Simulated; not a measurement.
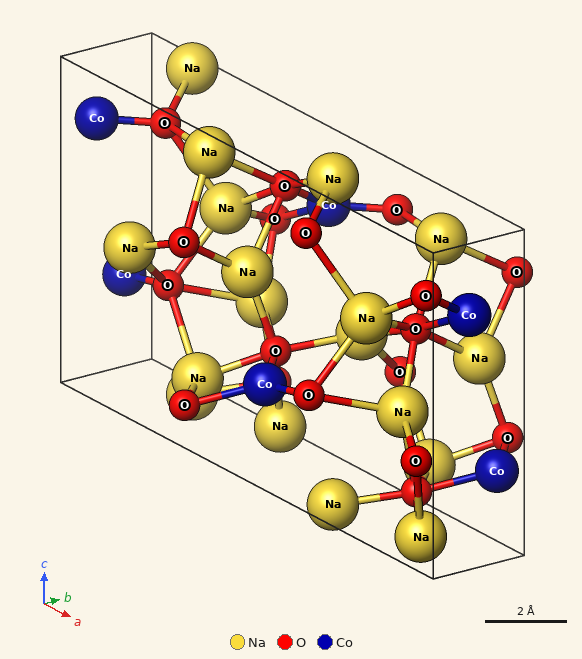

An orthographic ball-and-stick view of the structure, slightly off an axis. One conventional unit cell is framed, with atoms on its boundary repeated. Cell: a = 10.993 Å, b = 5.749 Å, c = 8.130 Å, α = 90.00°, β = 113.96°, γ = 90.00°.

In words:

- The structure is one of Na4CoO3.
- Space group: Cc (No. 9). Lattice: base-centred monoclinic.
- Content of the cell: 16 Na, 4 Co, 12 O (Z = 4).

The initial geometry was a structure as deposited in the Crystallography Open Database. Earlier steps of the study, as a rule a relaxation of our own, may have changed the cell and positions, so they can lie some per cent off the listed ones. It was the input of a calculation with the program.

At this level of theory the run's own cell isn't at rest (forces up to 2.5 eV/Å), so its distances can differ from those at equilibrium, the more so the softer the solid.

The run behind this (16 atoms in its input) took 23 s of wall time on 2 threads of Intel Xeon 6975P-C (Granite Rapids), with a peak memory of 1.1 GiB. The host was shared with other jobs. The program was a development build.
